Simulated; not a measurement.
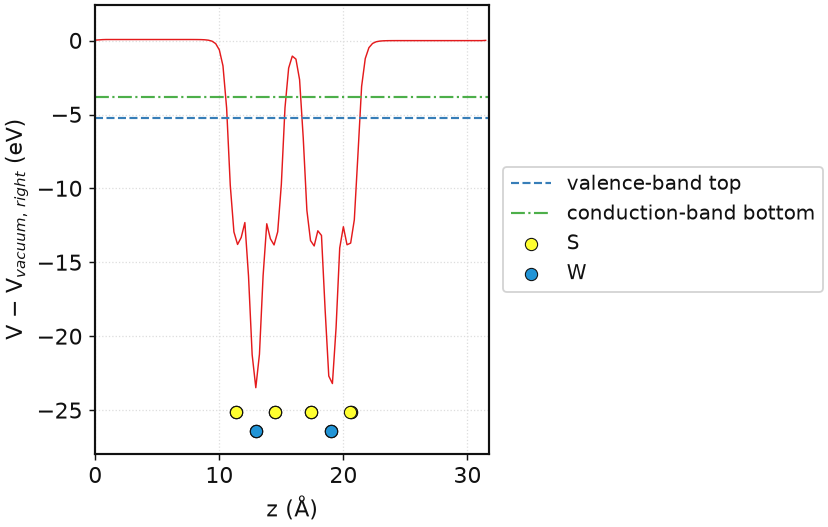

Plane-averaged electrostatic potential energy of an electron across the slab; circles at the bottom mark the heights of the atoms.

The material is WS2 (slab), 18 atoms in the cell.

Method: DFT PBE+D3(BJ), scalar-relativistic, plane waves, PAW, no spin polarisation, 9×9×1 k mesh, Gaussian smearing of 0.1 eV.

Question: What are the ionisation potential and the electron affinity of the slab?

Answer: From the vacuum level at the right face the ionisation potential is 5.20 eV and the electron affinity 3.82 eV; at the left face they are 5.28 and 3.90 eV. The slab's gap, their difference before rounding, is 1.38 eV.

Question: How thick are slab and vacuum?

Answer: The outermost atoms are 9.2 Å apart, which leaves 22.5 Å of vacuum in a cell 31.8 Å high.

Spin-orbit coupling is left out, which matters for W.

A run of the PBE+D3(BJ) single point behind this (18 atoms in its input) needed 76 s of wall time on 8 threads of Arm Neoverse V2, with a peak memory of 4.4 GiB. The host was shared, and the program was a development build.
